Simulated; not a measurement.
# Si4H10: single points with varied inputs, part 2 of 2

Gaussian basis; the settings change from run to run.

## (7) B2PLYP/STO-3G

Options: charge +1, multiplicity 2, atoms shaken by 0.08 Å, density fitting with cc-pVTZ-jkfit.

Contents of in.yaml:

```yaml
crystal:
  periodic: [false, false, false]
  atoms:
    - {symbol: Si, position_ang: [-0.487003, 2.109847, 0.912003]}
    - {symbol: Si, position_ang: [-1.354246, 0.192282, 0.362946]}
    - {symbol: Si, position_ang: [-0.280165, -1.115131, -1.288583]}
    - {symbol: Si, position_ang: [1.954002, -1.505106, -0.458437]}
    - {symbol: H, position_ang: [-1.138889, 2.904596, 1.812341]}
    - {symbol: H, position_ang: [0.791286, 1.635640, 1.658047]}
    - {symbol: H, position_ang: [-0.083229, 2.835002, -0.173402]}
    - {symbol: H, position_ang: [-1.758503, -0.757702, 1.492609]}
    - {symbol: H, position_ang: [-2.949441, 0.518637, -0.237316]}
    - {symbol: H, position_ang: [-0.199222, -0.034782, -2.477543]}
    - {symbol: H, position_ang: [-0.945215, -2.324607, -1.546637]}
    - {symbol: H, position_ang: [2.614590, -2.246780, -1.306871]}
    - {symbol: H, position_ang: [2.527655, -0.198320, -0.004933]}
    - {symbol: H, position_ang: [1.624850, -2.427188, 0.936743]}
basis:
  gaussian: {orbitals: STO-3G, fitting: {mean_field: cc-pVTZ-jkfit}}
total_charge: 1
magnetization: {spin_polarized: true, initial_magnetization: 1}
hamiltonian: {xc: {name: B2PLYP}}
output: {forces: true}
```

Started as:

```sh
dft run in.yaml --threads 4 --pin off --events-out ev --progress --plain --max-ram 10444MiB
```

Log, cut to the lines that bear on the results:

```text
Functional definition: B2PLYP
  name "B2PLYP"
  cite "Grimme, J. Chem. Phys. 124, 034108 (2006) doi:10.1063/1.2148954"
  cite "Becke, Phys. Rev. A 38, 3098 (1988) doi:10.1103/PhysRevA.38.3098"
  cite "Lee, Yang & Parr, Phys. Rev. B 37, 785 (1988) doi:10.1103/PhysRevB.37.785"
[...]
784 factors; integrals over basis functions are off by at most 8.9e-4 eV
[...]
mean field -31280.66021027 eV, -1149.5430599344 hartree, gradient 4.1e-6 eV, S^2 0.768451; 4 other end points of the search recorded, 0 dependent functions left out
20 core orbitals not correlated: weight in the atoms' cores, before any rotation towards them, 0.999 or more for the frozen orbitals, at most 0.000 for the correlated occupied ones
reference -31280.66035520 eV, -1149.5430652603 hartree; 13, 12 occupied and 13, 14 virtual orbitals, 784 factors
second order -5.87575713 eV of doubles, -0.00000000 eV of singles
[...]
Atom 4 at    -1.138889     2.904596     1.812341 Å, force    -1.619346     1.059741     1.372771 eV/Å
Atom 5 at     0.791286     1.635640     1.658047 Å, force    -1.790360     0.872483    -1.203315 eV/Å
Atom 6 at    -0.083229     2.835002    -0.173402 Å, force     0.482355     1.068436    -1.941480 eV/Å
Atom 7 at    -1.758503    -0.757702     1.492609 Å, force     1.002367     1.188266    -1.173311 eV/Å
Atom 8 at    -2.949441     0.518637    -0.237316 Å, force     3.330173    -0.985140     0.309899 eV/Å
Atom 9 at    -0.199222    -0.034782    -2.477543 Å, force    -0.208395    -2.560788     1.857690 eV/Å
Atom 10 at    -0.945215    -2.324607    -1.546637 Å, force    -0.545269    -0.961389    -0.539930 eV/Å
Atom 11 at     2.614590    -2.246780    -1.306871 Å, force     2.316224    -2.388041    -3.578833 eV/Å
Atom 12 at     2.527655    -0.198320    -0.004933 Å, force    -0.437089    -1.048927    -0.796844 eV/Å
Atom 13 at     1.624850    -2.427188     0.936743 Å, force     0.745982     2.263754    -3.495636 eV/Å
Dipole moment:     0.025114    -0.418697    -0.348798 e Å
```

Run time: 4.5 s. Hardware: 4 threads of Arm Neoverse V1, shared host.

Largest force 8.911 eV/Å, ⟨S²⟩ 0.768.

## (8) revPBE0/cc-pVTZ

This run has charge +1, multiplicity 2, restricted open-shell orbitals, a point charge of -1.00 e beside it, high accuracy, the search for lower states set to light.

Contents of in.yaml:

```yaml
crystal:
  periodic: [false, false, false]
  atoms:
    - {symbol: Si, position_ang: [-0.421490, 2.102244, 1.007131]}
    - {symbol: Si, position_ang: [-1.565266, 0.167690, 0.360911]}
    - {symbol: Si, position_ang: [-0.310874, -0.999620, -1.230281]}
    - {symbol: Si, position_ang: [1.806230, -1.488149, -0.365658]}
    - {symbol: H, position_ang: [-1.216728, 2.900250, 1.978692]}
    - {symbol: H, position_ang: [0.872493, 1.730258, 1.640061]}
    - {symbol: H, position_ang: [-0.138626, 2.945088, -0.185842]}
    - {symbol: H, position_ang: [-1.771290, -0.702747, 1.552945]}
    - {symbol: H, position_ang: [-2.902770, 0.528941, -0.188070]}
    - {symbol: H, position_ang: [-0.161314, -0.154684, -2.448782]}
    - {symbol: H, position_ang: [-1.002606, -2.260566, -1.620564]}
    - {symbol: H, position_ang: [2.612451, -2.284313, -1.329648]}
    - {symbol: H, position_ang: [2.529444, -0.222393, -0.068669]}
    - {symbol: H, position_ang: [1.670356, -2.261999, 0.897784]}
basis:
  gaussian: {orbitals: cc-pVTZ, point_charges: [{charge: -1.00, position_ang: [7.537, 0.790, -0.496]}]}
total_charge: 1
magnetization: {spin_polarized: false, initial_magnetization: 1}
hamiltonian: {xc: {name: revPBE0}}
accuracy: high
scf: {lower_state_search: light}
```

The command is unchanged.

Log, cut to the lines that bear on the results:

```text
Functional definition: revPBE0
  name "revPBE0"
  cite "Zhang & Yang, Phys. Rev. Lett. 80, 890 (1998) doi:10.1103/PhysRevLett.80.890"
  cite "Adamo & Barone, J. Chem. Phys. 110, 6158 (1999) doi:10.1063/1.478522"
  cite "Perdew, Burke & Ernzerhof, Phys. Rev. Lett. 77, 3865 (1996) doi:10.1103/PhysRevLett.77.3865"
[...]
4981 factors; integrals over basis functions are off by at most 1.4e-8 eV
[...]
mean field -31661.02262557 eV, -1163.5211208780 hartree, gradient 2.8e-8 eV, S^2 0.750000; 8 other end points of the search recorded, 0 dependent functions left out
reference -31661.02263088 eV, -1163.5211210727 hartree; 33, 32 occupied and 243, 244 virtual orbitals, 4981 factors
Total energy: -31661.02263088 eV, -1163.5211210727 hartree
```

Run time: 56 s. Hardware: 4 threads of Arm Neoverse V1, shared host; peak memory 2.7 GiB.

## (9) B3LYP/6-31++G**

Options: atoms shaken by 0.03 Å, density fitting with cc-pVTZ-jkfit, D4 dispersion.

Contents of in.yaml:

```yaml
crystal:
  periodic: [false, false, false]
  atoms:
    - {symbol: Si, position_ang: [-0.442193, 2.091485, 0.997116]}
    - {symbol: Si, position_ang: [-1.562285, 0.184200, 0.349988]}
    - {symbol: Si, position_ang: [-0.378289, -0.925385, -1.204507]}
    - {symbol: Si, position_ang: [1.844696, -1.519989, -0.368122]}
    - {symbol: H, position_ang: [-1.231606, 2.929725, 1.966750]}
    - {symbol: H, position_ang: [0.835649, 1.747573, 1.588798]}
    - {symbol: H, position_ang: [-0.139816, 2.925788, -0.152644]}
    - {symbol: H, position_ang: [-1.762455, -0.727129, 1.562928]}
    - {symbol: H, position_ang: [-2.909150, 0.500185, -0.210456]}
    - {symbol: H, position_ang: [-0.215463, -0.165882, -2.427561]}
    - {symbol: H, position_ang: [-0.952094, -2.257047, -1.601167]}
    - {symbol: H, position_ang: [2.612411, -2.289069, -1.295625]}
    - {symbol: H, position_ang: [2.558329, -0.229990, -0.064904]}
    - {symbol: H, position_ang: [1.659416, -2.297739, 0.923368]}
basis:
  gaussian: {orbitals: "6-31++G**", fitting: {mean_field: cc-pVTZ-jkfit}}
hamiltonian: {xc: {name: B3LYP}, dispersion: d4}
output: {forces: true}
```

The command is unchanged.

Log, cut to the lines that bear on the results:

```text
Functional definition: B3LYP
  name "B3LYP"
  cite "Stephens, Devlin, Chabalowski & Frisch, J. Phys. Chem. 98, 11623 (1994) doi:10.1021/j100096a001"
  cite "Becke, Phys. Rev. A 38, 3098 (1988) doi:10.1103/PhysRevA.38.3098"
  cite "Lee, Yang & Parr, Phys. Rev. B 37, 785 (1988) doi:10.1103/PhysRevB.37.785"
  cite "Vosko, Wilk & Nusair, Can. J. Phys. 58, 1200 (1980) doi:10.1139/p80-159"
[...]
784 factors; integrals over basis functions are off by at most 1.5e-1 eV
[...]
mean field -31673.77818483 eV, -1163.9898790347 hartree, gradient 3.4e-5 eV, S^2 0.000000; 0 other end points of the search recorded, 0 dependent functions left out
[...]
reference -31673.77864828 eV, -1163.9898960660 hartree; 33, 33 occupied and 119, 119 virtual orbitals, 784 factors
Total energy: -31674.37278290 eV, -1164.0117301107 hartree
[...]
Atom 4 at    -1.231606     2.929725     1.966750 Å, force     0.138414    -0.235194    -0.157679 eV/Å
Atom 5 at     0.835649     1.747573     1.588798 Å, force     0.584135    -0.244383     0.384271 eV/Å
Atom 6 at    -0.139816     2.925788    -0.152644 Å, force     0.060575     0.363288    -0.608468 eV/Å
Atom 7 at    -1.762455    -0.727129     1.562928 Å, force     0.079717     0.399879    -0.510079 eV/Å
Atom 8 at    -2.909150     0.500185    -0.210456 Å, force     0.017235     0.063692     0.093379 eV/Å
Atom 9 at    -0.215463    -0.165882    -2.427561 Å, force     0.041248     0.507238    -0.609525 eV/Å
Atom 10 at    -0.952094    -2.257047    -1.601167 Å, force    -0.161955     0.256565     0.101631 eV/Å
Atom 11 at     2.612411    -2.289069    -1.295625 Å, force     0.581941    -0.626938    -0.758270 eV/Å
Atom 12 at     2.558329    -0.229990    -0.064904 Å, force    -0.019683    -0.325494    -0.007726 eV/Å
Atom 13 at     1.659416    -2.297739     0.923368 Å, force     0.139944     0.255577    -0.442688 eV/Å
Dipole moment:    -0.040167     0.024263    -0.025020 e Å
```

Wall time 2.5 s (4 threads of Arm Neoverse V1, shared host).

Largest force 2.335 eV/Å, dipole 0.26 D.

## (10) MP2/def2-mTZVPP

This run has correlated electrons set to all.

Contents of in.yaml:

```yaml
crystal:
  periodic: [false, false, false]
  atoms:
    - {symbol: Si, position_ang: [-0.421490, 2.102244, 1.007131]}
    - {symbol: Si, position_ang: [-1.565266, 0.167690, 0.360911]}
    - {symbol: Si, position_ang: [-0.310874, -0.999620, -1.230281]}
    - {symbol: Si, position_ang: [1.806230, -1.488149, -0.365658]}
    - {symbol: H, position_ang: [-1.216728, 2.900250, 1.978692]}
    - {symbol: H, position_ang: [0.872493, 1.730258, 1.640061]}
    - {symbol: H, position_ang: [-0.138626, 2.945088, -0.185842]}
    - {symbol: H, position_ang: [-1.771290, -0.702747, 1.552945]}
    - {symbol: H, position_ang: [-2.902770, 0.528941, -0.188070]}
    - {symbol: H, position_ang: [-0.161314, -0.154684, -2.448782]}
    - {symbol: H, position_ang: [-1.002606, -2.260566, -1.620564]}
    - {symbol: H, position_ang: [2.612451, -2.284313, -1.329648]}
    - {symbol: H, position_ang: [2.529444, -0.222393, -0.068669]}
    - {symbol: H, position_ang: [1.670356, -2.261999, 0.897784]}
basis:
  gaussian: {orbitals: def2-mTZVPP}
hamiltonian: {xc: {name: HF}}
correlation: {method: mp2, electrons: all}
output: {forces: true}
```

Same command.

Log, cut to the lines that bear on the results:

```text
Functional definition: HF
  name "HF"
  cite "Fock, Z. Phys. 61, 126 (1930) doi:10.1007/BF01340294"
  parent pbe
[...]
1501 factors; integrals over basis functions are off by at most 7.8e-4 eV
[...]
mean field -31607.68547974 eV, -1161.5610169216 hartree, gradient 8.0e-7 eV, S^2 0.000000; 0 other end points of the search recorded, 0 dependent functions left out
reference -31607.68547974 eV, -1161.5610169216 hartree; 33, 33 occupied and 125, 125 virtual orbitals, 1501 factors
second order -15.70175728 eV of doubles, -0.00000000 eV of singles
[...]
Total energy: -31623.38723702 eV, -1162.1380458586 hartree
Atom 0 at    -0.421490     2.102244     1.007131 Å, force     0.182160     0.317954     0.097080 eV/Å
Atom 1 at    -1.565266     0.167690     0.360911 Å, force    -0.352009    -0.140159     0.147147 eV/Å
[...]
Atom 4 at    -1.216728     2.900250     1.978692 Å, force     0.164120    -0.149440    -0.190572 eV/Å
Atom 5 at     0.872493     1.730258     1.640061 Å, force    -0.250829     0.084214    -0.121420 eV/Å
Atom 6 at    -0.138626     2.945088    -0.185842 Å, force    -0.047525    -0.158063     0.241485 eV/Å
Atom 7 at    -1.771290    -0.702747     1.552945 Å, force     0.018409     0.161514    -0.222250 eV/Å
Atom 8 at    -2.902770     0.528941    -0.188070 Å, force     0.237904    -0.075413     0.112738 eV/Å
Atom 9 at    -0.161314    -0.154684    -2.448782 Å, force    -0.036698    -0.169525     0.213854 eV/Å
Atom 10 at    -1.002606    -2.260566    -1.620564 Å, force     0.126051     0.236664     0.055661 eV/Å
Atom 11 at     2.612451    -2.284313    -1.329648 Å, force    -0.150262     0.156268     0.196420 eV/Å
Atom 12 at     2.529444    -0.222393    -0.068669 Å, force    -0.131942    -0.253853    -0.054914 eV/Å
Atom 13 at     1.670356    -2.261999     0.897784 Å, force     0.039511     0.153597    -0.245743 eV/Å
Dipole moment:    -0.021658    -0.009582    -0.010104 e Å
```

It took 6 s on 4 threads of Arm Neoverse V1, shared host.

Largest force 0.406 eV/Å, dipole 0.12 D.

## (11) All runs side by side

```tsv
level	charge	multiplicity	geometry	functions	energy (eV)	time
RPA/def2-TZVP	1	2	relaxed	208	-31616.399	17 s
CCSDT/STO-3G	0	1	relaxed	46	-31252.179	3.1 s
LC-wPBE/STO-3G	0	1	relaxed	46	-31296.881	3.9 s
SPW92/cc-pVDZ	-1	2	relaxed	122	-31542.102	7 s
PBE0/def2-SVP	0	1	relaxed	122	-31649.599	0.8 s
B2PLYP/STO-3G	1	2	shaken	46	-31282.247	4.5 s
revPBE0/cc-pVTZ	1	2	relaxed, point charge	276	-31661.023	56 s
B3LYP/6-31++G**	0	1	shaken	152	-31674.373	2.5 s
MP2/def2-mTZVPP	0	1	relaxed	158	-31623.387	6 s
```

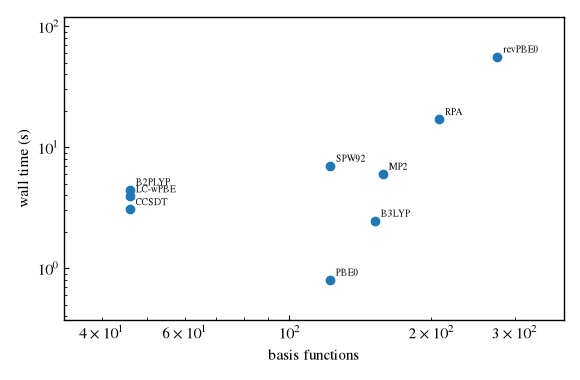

Wall time against the number of basis functions (shared host).

## (12) Outcome

What follows sums up all 2 parts.

| quantity | value |
| --- | --- |
| runs | 9 |
| quickest | PBE0/def2-SVP, 0.8 s |
| slowest | revPBE0/cc-pVTZ, 56 s |
| spread of total energies, same state and geometry | 397.4 eV |
| dipole, same state and geometry | 0.12 to 0.20 D |

revPBE0/cc-pVTZ took 70 times as long as PBE0/def2-SVP. The jobs differ in tasks and options as well as level. The totals spread over 397 eV; they can't be compared across methods or bases. At the PBE0-D4/def2-TZVP geometry and in the same state, the sound runs without point charges leave forces up to 1.24 eV/Å (LC-wPBE/STO-3G), against 2.3 eV/Å where the atoms were moved.
